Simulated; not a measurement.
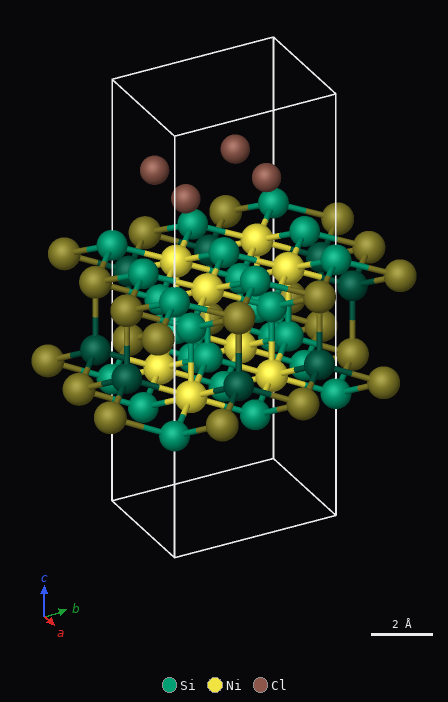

The input geometry (ball-and-stick view of the 2 × 2 repeat of the cell, with the vacuum cut short, seen slightly off an axis; neighbours outside the cell are drawn fainter).

Single-point calculation of Ni2Si4Cl

System: Ni2Si4Cl (slab, 7 atoms in the cell).
Method: DFT PBE+D3(BJ), scalar-relativistic, plane waves, PAW, PAW set soft_1, no spin polarisation.

The structure derives from an entry of the Crystallography Open Database. Figures and captions count atoms from 1; the log counts them from 0 in places.

### What the program printed
```
Engine: dft, aarch64-unknown-linux-gnu
Pseudopotentials: kind: paw
Pseudopotential: Si, paw, valence charge 4, recommended cutoff 420 eV (normal), [file]
Pseudopotential: Ni, paw, valence charge 18, recommended cutoff 420 eV (normal), [file]
Pseudopotential: Cl, paw, valence charge 7, recommended cutoff 420 eV (normal), [file]
Functional definition: PBE
  parameter kappa = 0.804
  parameter beta = 0.06672455060314922
  exchange = pbe_x(kappa = kappa, mu = beta*pi^2/3)
  correlation = pbe_c(beta = beta)
Crystal: 7 atoms, lattice volume = 275.314 Å³
Basis set: ecut = 420 eV, 5413 PW (Γ), exchange–correlation on 54×54×300 points (8 copies of the dense FFT grid, shifted against one another)
Bands: 37, of which v1, the nominal top of the filled ones, is band 30 counted from 1 (29 counted from 0)
Symmetry: 1 space group operations
Space group: P1 (ITA 1), of the structure as read, at distance tolerance 6.5e-5 Å
k-points: 41 of 81 (time reversal used)
Non-local potential: Si, projectors of the file, l = 0: 2, l = 1: 2, l = 2: 1
Non-local potential: Ni, projectors of the file, l = 0: 3, l = 1: 2, l = 2: 3, l = 3: 1
Non-local potential: Cl, projectors of the file, l = 0: 2, l = 1: 2, l = 2: 1
PAW form: soft (Blöchl's): semilocal exchange-correlation on the pseudo side does not see the compensation charge
PAW one-centre angular grid: Si, 110 points (default); XC on 64 Gauss nodes
PAW one-centre angular grid: Ni, 590 points (default); XC on 64 Gauss nodes
PAW one-centre angular grid: Cl, 110 points (default); XC on 64 Gauss nodes
Initial wavefunctions: pseudopotential atomic-orbital guess
Functional: x = pbe(κ = 0.804, μ = 0.2195149727645171), c = pbe(β = 0.06672455060314922)
SCF iter   1: F=—  HF=-15307.137845 eV  |F-HF|=—  |Δ(HF+E_count)|=         —  Δρ=6.16e-2  dr2=1.91e1  ethr=3.10e-3  p=0.000 e·Å  D=8.18e-8 V/Å  ΔV_dip=-0.00 eV  dr2_dipole=5.05e0  V_vac-E_F(+/−)=7.94/7.94 eV  ⟨swp⟩=11.5  Hψ=9236  notcnv=0  defer=1
efield: sawtooth ramp at fractional position 0.8297 (placed from the atoms, in the widest stretch of the axis that holds none; the zero of the levels goes with the place), width 0.0400; the density the first Hamiltonian is built on has a dipole p = 0.000 e·Å; the dipole correction subtracts the counter field D = 8.18e-8 V/Å, which shifts the + side's vacuum level by -0.00 eV against the − side's; the planar-averaged density in the ramp window peaks in size at 4.4e-6 e/Å³
preconditioner: auto → LDOS  [metal: Δε(μ)=0.016 eV  Ē_g=7.779 eV  σ=0.100 eV  W_gap=0.09  n_scr=56 (ndim 8)  ℏωp=14.7 eV  f_vac=0.519  D(μ)=2.39/eV (n_scr^D=8)  β→1.0]
SCF iter   2: F=—  HF=-15318.382696 eV  |F-HF|=—  |Δ(HF+E_count)|=    1.12e1  Δρ=3.04e-1  dr2=1.97e2  ethr=3.10e-3  p=-0.266 e·Å  D=-1.75e-1 V/Å  ΔV_dip=3.83 eV  dr2_dipole=4.66e0  V_vac-E_F(+/−)=7.22/3.38 eV  ⟨swp⟩=5.0  Hψ=4693  notcnv=0  defer=84  recentre
SCF iter   3: F=—  HF=-15305.429839 eV  |F-HF|=—  |Δ(HF+E_count)|=    1.30e1  Δρ=5.03e-2  dr2=9.44e0  ethr=3.10e-3  p=-0.146 e·Å  D=-9.61e-2 V/Å  ΔV_dip=2.11 eV  dr2_dipole=1.23e-1  V_vac-E_F(+/−)=8.24/6.13 eV  ⟨swp⟩=4.3  Hψ=4564  notcnv=0  defer=79
SCF iter   4: F=—  HF=-15304.478341 eV  |F-HF|=—  |Δ(HF+E_count)|=   9.51e-1  Δρ=2.92e-2  dr2=4.11e0  ethr=3.10e-3  p=-0.249 e·Å  D=-1.64e-1 V/Å  ΔV_dip=3.60 eV  dr2_dipole=1.07e0  V_vac-E_F(+/−)=8.25/4.66 eV  ⟨swp⟩=3.8  Hψ=2669  notcnv=0  defer=65
SCF iter   5: F=—  HF=-15304.275686 eV  |F-HF|=—  |Δ(HF+E_count)|=   2.03e-1  Δρ=7.13e-3  dr2=2.42e-1  ethr=3.10e-3  p=-0.235 e·Å  D=-1.54e-1 V/Å  ΔV_dip=3.39 eV  dr2_dipole=3.91e-2  V_vac-E_F(+/−)=8.20/4.81 eV  ⟨swp⟩=2.0  Hψ=1787  notcnv=0  defer=65
SCF iter   6: F=—  HF=-15304.263746 eV  |F-HF|=—  |Δ(HF+E_count)|=   1.19e-2  Δρ=6.25e-3  dr2=8.95e-2  ethr=4.10e-4  p=-0.253 e·Å  D=-1.66e-1 V/Å  ΔV_dip=3.65 eV  dr2_dipole=1.89e-4  V_vac-E_F(+/−)=8.25/4.61 eV  ⟨swp⟩=2.6  Hψ=2833  notcnv=0  defer=64
SCF iter   7: F=—  HF=-15304.256452 eV  |F-HF|=—  |Δ(HF+E_count)|=   7.29e-3  Δρ=1.82e-3  dr2=2.34e-2  ethr=1.52e-4  p=-0.264 e·Å  D=-1.73e-1 V/Å  ΔV_dip=3.81 eV  dr2_dipole=9.29e-3  V_vac-E_F(+/−)=8.27/4.46 eV  ⟨swp⟩=2.2  Hψ=2438  notcnv=0  defer=64
SCF iter   8: F=—  HF=-15304.255696 eV  |F-HF|=—  |Δ(HF+E_count)|=   7.55e-4  Δρ=5.18e-4  dr2=1.44e-3  ethr=3.97e-5  p=-0.259 e·Å  D=-1.70e-1 V/Å  ΔV_dip=3.74 eV  dr2_dipole=5.57e-4  V_vac-E_F(+/−)=8.28/4.54 eV  ⟨swp⟩=1.9  Hψ=1957  notcnv=0  defer=64
SCF iter   9: F=—  HF=-15304.255881 eV  |F-HF|=—  |Δ(HF+E_count)|=   1.84e-4  Δρ=1.93e-4  dr2=2.02e-4  ethr=2.44e-6  p=-0.261 e·Å  D=-1.71e-1 V/Å  ΔV_dip=3.76 eV  dr2_dipole=9.17e-5  V_vac-E_F(+/−)=8.29/4.53 eV  ⟨swp⟩=2.2  Hψ=2114  notcnv=0  defer=64
SCF iter  10: F=—  HF=-15304.255972 eV  |F-HF|=—  |Δ(HF+E_count)|=   9.18e-5  Δρ=2.00e-4  dr2=1.04e-4  ethr=3.42e-7  p=-0.262 e·Å  D=-1.72e-1 V/Å  ΔV_dip=3.78 eV  dr2_dipole=1.72e-5  V_vac-E_F(+/−)=8.30/4.52 eV  ⟨swp⟩=2.4  Hψ=2402  notcnv=0  defer=64
SCF iter  11: F=—  HF=-15304.255963 eV  |F-HF|=—  |Δ(HF+E_count)|=   9.15e-6  Δρ=6.18e-5  dr2=1.15e-5  ethr=1.76e-7  p=-0.262 e·Å  D=-1.72e-1 V/Å  ΔV_dip=3.79 eV  dr2_dipole=5.22e-7  V_vac-E_F(+/−)=8.30/4.52 eV  ⟨swp⟩=2.4  Hψ=2074  notcnv=0  defer=64
SCF iter  12: F=—  HF=-15304.255950 eV  |F-HF|=—  |Δ(HF+E_count)|=   1.38e-5  Δρ=3.01e-5  dr2=2.16e-6  ethr=1.95e-8  p=-0.262 e·Å  D=-1.72e-1 V/Å  ΔV_dip=3.79 eV  dr2_dipole=9.25e-8  V_vac-E_F(+/−)=8.30/4.52 eV  ⟨swp⟩=1.8  Hψ=2029  notcnv=0  defer=64
SCF iter  13: F=—  HF=-15304.255950 eV  |F-HF|=—  |Δ(HF+E_count)|=   3.57e-7  Δρ=1.04e-5  dr2=5.95e-7  ethr=3.67e-9  p=-0.262 e·Å  D=-1.72e-1 V/Å  ΔV_dip=3.79 eV  dr2_dipole=6.52e-8  V_vac-E_F(+/−)=8.30/4.52 eV  ⟨swp⟩=2.0  Hψ=2219  notcnv=0  defer=64
SCF iter  14: F=-15304.255950 eV  HF=-15304.255950 eV  |F-HF|=4.38e-8  |Δ(HF+E_count)|=   4.89e-8  Δρ=4.84e-6  dr2=6.40e-8  ethr=1.69e-10  p=-0.262 e·Å  D=-1.72e-1 V/Å  ΔV_dip=3.79 eV  dr2_dipole=4.77e-9  V_vac-E_F(+/−)=8.30/4.52 eV  ⟨swp⟩=22.3  Hψ=16476  notcnv=0
SCF 1 converged in 14 iterations: F = -15304.255950 eV  dr2 = 6.40e-8
  greatest PAW one-centre occupation: 1.000 electrons in one spin orbital (limit 2), on the Ni atom at site 4 (counted from 0), in its partial waves of l = 1
```

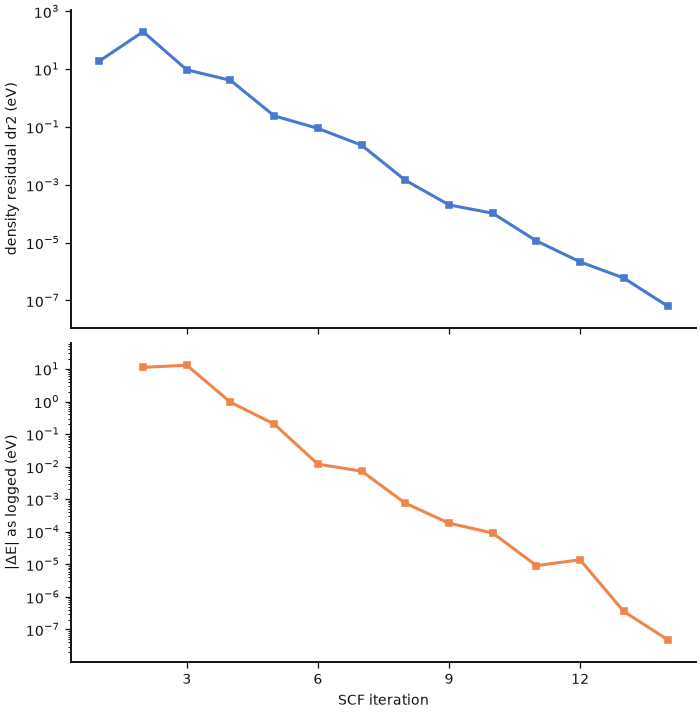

Convergence of the self-consistent field: density residual dr2 and size of the energy change against the SCF iteration. The residual comes down, with one marked jump up, by a factor of about 10, at step 2.

```
WARN: The input density's exchange-correlation potential varies sharply where the density is thin. Do not read a vacuum level from v_tot or v_xc, or from such a field of the output density. On a cell that repeats whose density bears no net charge and no dipole along the vacuum's axis use v_es (v_loc + v_h of the components); under efield.dipole_correction with no amplitude use v_es + v_field, which holds any external_charges[].barrier, or the levels of the report's work_function block, which leave it out; under a non-zero efield.amplitude the vacuum is tilted and has no level; on a cell that repeats and bears such a dipole with no correction it is tilted too, and efield.dipole_correction with no amplitude gives each side of its ramp a level where efield: is served; in a cell that repeats whose density bears a net charge (total_charge, or a fill off its count) it is curved and has none; of a slab under crystal.periodic whose density bears no net charge use v_es, which has a level on each side, short of where the two are joined; of another it falls or rises all the way out and has none; of a slab beside external_charges read slab_vacuum_level instead, which it has where they leave it neutral. The grid or the basis barely resolves most such structure, and the values can differ between equally converged runs; as a rule a tighter scf.convergence.dr2_threshold does not remove it. Where the density itself ripples (under the LDA too) a higher basis.ecutwfc lessens it. The files hold the spikes' plane waves up to the density's cutoff. Files: v_tot and the like, and their columns of v_z.tsv (output.write_potential); v_xc and the like, and their columns of v_comp_z.tsv (output.write_potential_components); where files of the output density stand in their place, no point of their own thin density is over the threshold below, and this is of outcome.potential() and, of a run that writes arrays (npy), the arrays of these names. Measured: with its Gaussian average of σ = 0.25 Å subtracted twice, the exchange-correlation potential is over 0.1 eV at 5 of the grid points where the equally averaged density (valence and model cores) is under 1e-3 e/Å³, and 0.110 eV at the most among them, at an averaged density of 7.9e-8 e/Å³. See output.write_potential in the manual, Limitations
SCF converged after 14 iterations
Free energy (F): -15304.255950 eV
Harris-Foulkes:  -15304.255950 eV  (|F-HF|=4.38e-8)
Internal energy: -15304.235783 eV  (E = F + TS)
E sigma→0 (E₀):  -15304.245866 eV
Entropy (-TS):   -0.020167 eV (-2.881 meV/atom)
Fermi energy:    -0.250629 eV
Dipole field:    D = -0.172407 V/Å  (p = -0.262313 e·Å, saw-weighted, corrected)
Work function:   Φ+ = 8.3041 eV   Φ− = 4.5184 eV
Levels:          The Fermi level and band energies are counted from a zero that moves with the ramp; work functions are not
--- Per-component energies (eV) ---
  E_band       = -1386.975405
  E_kinetic    = 999.104652
  E_local      = -48266.808734  (includes V_loc(G=0)·N_el)
  E_nonlocal   = -123.527967
  E_hartree    = 23905.088395
  E_xc         = -560.384630
  E_vxc        = -600.575207  (∫ρ·V_xc dr)
  E_paw        = -6012.312143  (= ΣΔE_a)
  E_vpaw       = -1197.632029  (= ΣTr[D̂ρ^β])
  E_aug_tail   = 0.002017  (compensation charges beyond the density's cutoff)
  E_efield     = 0.022612  (sawtooth field / dipole correction)
  E_vefield    = -7.746689  (∫n·V_field dr)
  E_ewald      = 14756.619986
  E_disp       = -2.039970  (pairwise vdW)
  E_smearing   = -0.020167  (= −TS)
  E_closure    = -0.000000  (closes the sum)
  Σ components = -15304.255950   (vs F -15304.255950, Δ=0.00e0)
--- Forces (eV/Å), atoms counted from 1 ---
  atom   1  Si     0.01007390     0.00688804     0.62925139
  atom   2  Ni    -0.01155892    -0.00484304    -0.35062509
  atom   3  Si    -0.00516983     0.01591347    -0.39556453
  atom   4  Si    -0.01204896    -0.01975846     0.19117045
  atom   5  Ni    -0.03844121     0.03409466    -0.54767135
  atom   6  Si     0.26603422     0.11390559     1.48484922
  atom   7  Cl    -0.20888916    -0.14620111    -1.01151684
  max |Σ_I F_I| component: 1.07e-4 eV/Å
--- Band table (eV; the first three rows and the last of 41) ---
  k-point 0: bands = ["-104.3218", "-104.3192", "-64.7814", "-64.7617", "-64.7530", "-64.7499", "-64.6615", "-64.6156", "-13.1885", "-12.9556", "-11.1617", "-7.7336", "-4.8623", "-4.8597", "-4.6000", "-4.5994", "-4.3141", "-3.6215", "-3.1934", "-3.1855", "-2.9799", "-2.9719", "-2.3291", "-0.8506", "-0.1650", "-0.1493", "-0.0859", "-0.0431", "1.1812", "1.6116", "1.6175", "1.6552", "2.1840", "2.5224", "2.5333", "2.7381", "2.7422"]
  k-point 1: bands = ["-104.3218", "-104.3192", "-64.7815", "-64.7617", "-64.7531", "-64.7500", "-64.6614", "-64.6156", "-13.0486", "-12.9054", "-11.0006", "-7.6546", "-5.3291", "-4.8383", "-4.7760", "-4.5066", "-4.0450", "-3.6188", "-3.2562", "-3.2498", "-2.9541", "-2.9194", "-2.4149", "-1.1099", "-0.8190", "-0.6109", "-0.3109", "-0.1326", "0.4867", "1.0681", "1.0901", "1.3670", "2.1668", "2.5190", "3.3942", "3.6790", "3.9105"]
  k-point 2: bands = ["-104.3218", "-104.3192", "-64.7817", "-64.7619", "-64.7533", "-64.7501", "-64.6614", "-64.6156", "-12.8893", "-12.5114", "-10.5261", "-7.5030", "-6.2332", "-5.2197", "-4.7640", "-4.2523", "-4.0485", "-3.6511", "-3.3590", "-3.1945", "-2.9788", "-2.9295", "-2.5342", "-1.8868", "-1.4146", "-1.3702", "-0.8319", "-0.5746", "-0.2423", "-0.0544", "0.6116", "1.2167", "2.2282", "3.2490", "3.3110", "4.1521", "4.4296"]
  k-point 40: bands = ["-104.3217", "-104.3192", "-64.7822", "-64.7620", "-64.7537", "-64.7503", "-64.6614", "-64.6156", "-12.7548", "-11.1301", "-9.2767", "-8.4399", "-7.2506", "-5.9197", "-5.0973", "-4.6061", "-3.8632", "-3.6259", "-3.4851", "-3.3307", "-3.0846", "-2.9890", "-2.9089", "-2.5837", "-2.1153", "-1.9539", "-1.7015", "-1.2146", "-0.5336", "-0.4486", "0.0998", "1.0038", "1.8636", "2.8900", "3.3078", "3.8195", "5.1948"]
```

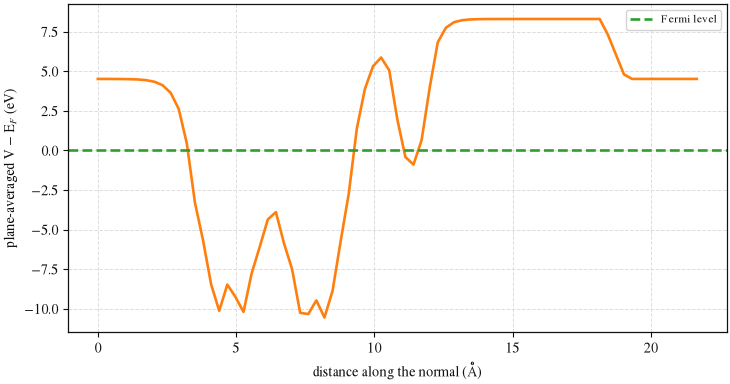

Plane average of the electrostatic potential energy of an electron across the cell, from the Fermi level. The vacuum level lies 8.30 eV above the Fermi level on the upper side and 4.52 eV on the lower.

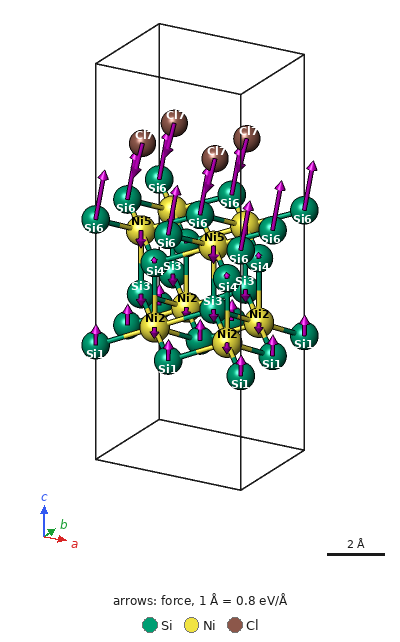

Forces on the atoms as pink arrows (ball-and-stick view of the 2 × 2 repeat of the cell, with the vacuum cut short, seen slightly off an axis; atoms are numbered from 1 in the order of the input). The largest act on Si6 (1.51 eV/Å); Cl7 (1.04 eV/Å); Si1 (0.63 eV/Å); Ni5 (0.55 eV/Å). The geometry is not a stationary point of this energy.

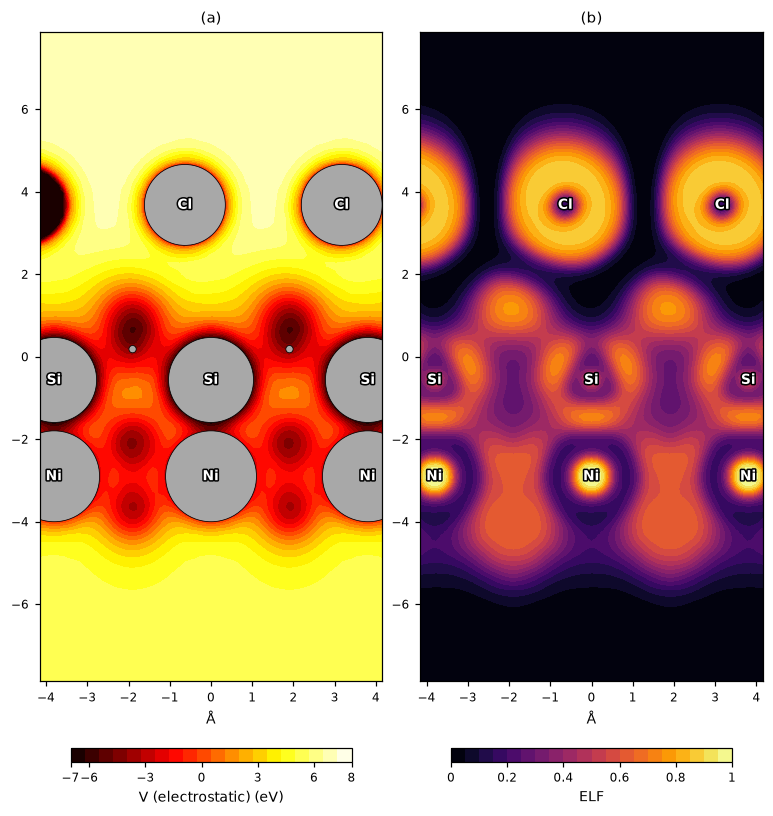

(a) electrostatic potential (local pseudopotential plus Hartree) felt by an electron; (b) electron localisation function on the (010) plane of the calculation cell, a cut from vacuum to vacuum. Grey discs, where drawn, cover atomic cores. The section cuts through Ni, Si and Cl sites. The strong features right at Ni lie inside the PAW spheres (semicore, d or f shells) and say nothing about bonding. In a PAW calculation such maps are meaningful between the atoms, not at the nuclei.

This output came from the following input.

### Input file
```yaml
crystal:
  lattice:
    - [3.8050033461, 0.0, 0.0]
    - [-1.9025016731, 3.2952295592, 0.0]
    - [0.0, 0.0, 21.9577178808]
  atoms:
    - { symbol: Si, position: [0.0, 0.0, 0.1821682937] }
    - { symbol: Ni, position: [0.6666666667, 0.3333333333, 0.2175405058] }
    - { symbol: Si, position: [0.3333333333, 0.6666666667, 0.252912718] }
    - { symbol: Si, position: [0.6666666667, 0.3333333333, 0.3239192411] }
    - { symbol: Ni, position: [0.3333333333, 0.6666666667, 0.3579573807] }
    - { symbol: Si, position: [0.0, 0.0, 0.3897362161] }
    - { symbol: Cl, position: [0.5, 0.3333333333, 0.5172540217] }
basis:
  ecutwfc: 420
kpoints:
  mp_grid: { grid: [9, 9, 1] }
hamiltonian:
  xc: pbe
  pseudopotentials: { kind: paw, paw: { folder: soft_1 } }
  dispersion: d3bj
scf:
  occupations: { method: gaussian, width: 0.1 }
output:
  forces: true
  eigenvalues: true
  write_density: true
  write_potential: true
  elf: true
  volumetric_format: npy
efield:
  axis: 3
  dipole_correction: true
  ramp_width: 0.04
```

Command:
```bash
dft run input.yaml --threads 1 --pin off --max-ram 3072MiB --backend cpu --events-out ev --progress --plain --runs-dir out
```

### Summary

- outcome: converged
- electrons treated: 59
- free energy: −15304.2559 eV
- work function, top face: 8.30 eV
- work function, bottom face: 4.52 eV
- Fermi energy: −0.251 eV
- gap on the k-point mesh: none (metallic)
- work function (upper face): 8.30 eV
- largest force (length of the vector): 1.513 eV/Å
- hardware: 1 thread of Arm Neoverse V1, 24 GiB of memory available, shared host
- wall time: 74 s
- peak memory: 0.6 GiB

The program warns: the exchange-correlation potential is rough where the density is thin. The run has no spin polarisation, so a magnetic state may lie lower.
